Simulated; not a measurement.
# Band structure of HfO₂, by element

HfO₂ in the tetragonal space group P4₂/nmc, a = 3.558 Å and c = 5.172 Å. Computed with PBEsol (a plane-wave cutoff of 420 eV and 8 × 8 × 6 k-points). The size of the dots shows how much of each state lies on each element, as shares of the weight projected on atoms.

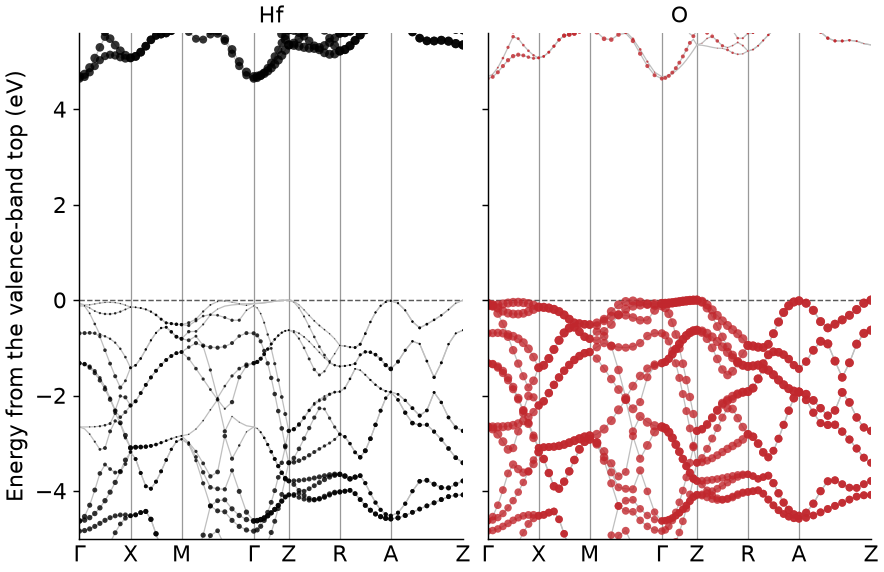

At the valence-band top, at Z, nearly all of the weight lies on O. At the conduction-band bottom, at Γ, 82 % of the weight lies on Hf and 18 % on O. Along this path the valence-band top lies at Z and the conduction-band bottom at Γ. The gap between them is 4.64 eV and indirect; the smallest vertical gap is 4.72 eV, at Γ. Another maximum, at A, lies only 14 meV lower. Gaps from PBEsol tend to fall short of measured ones, often by a third or more. No spin–orbit coupling is included, which for Hf changes the bands noticeably. Pure HfO₂ takes this form only at high temperature.

Run time: 12 s on 4 threads of Intel Xeon Platinum 8375C at 2.90GHz (Ice Lake), shared host (SCF, bands and DOS, PBEsol, HfO2, 6 atoms, k-mesh 8×8×6, cutoff 420 eV, dense mesh 12×12×8).
